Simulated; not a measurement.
# The refractive index n and extinction coefficient k of SrCl₂

SrCl₂, cubic, space group Fm3̄m (No. 225), with a = 6.977 Å. The run used PBE and spin–orbit coupling, for independent particles, on a mesh of 6 × 6 × 6 k-points, with Gaussian lines of 0.17 eV full width. The curves follow from the dielectric function.

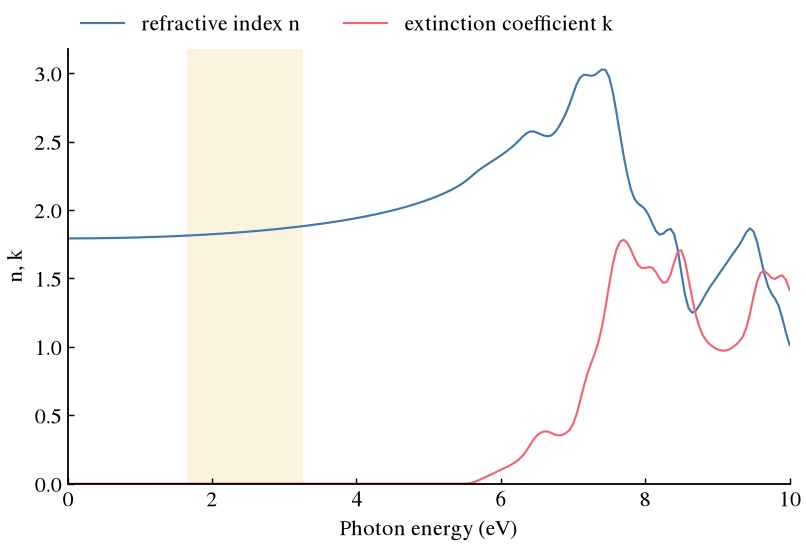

Far below the gap n is 1.79, and at 3 eV it has grown to 1.87. The smallest vertical gap on the mesh is 5.51 eV. n is largest at 7.4 eV, with 3.03. Past its maximum n falls steeply while k is large: the anomalous dispersion of a strong absorption band. Visible light is shaded. All of it lies below the calculated gap, so a perfect crystal would be colourless at this level.

Small bumps, above all near the onset, can be left over from the k-mesh. Excitons, which would raise the index near the gap, are left out. Local fields are left out too. Since PBE tends to underestimate gaps, a measured index is probably lower.

The run (SCF and optical response, PBE, spin-orbit, SrCl2, 3 atoms, k-mesh 6×6×6, cutoff 420 eV, dense mesh 6×6×6) took 24 s on 4 threads of Intel Xeon Platinum 8559C (Emerald Rapids), shared host.
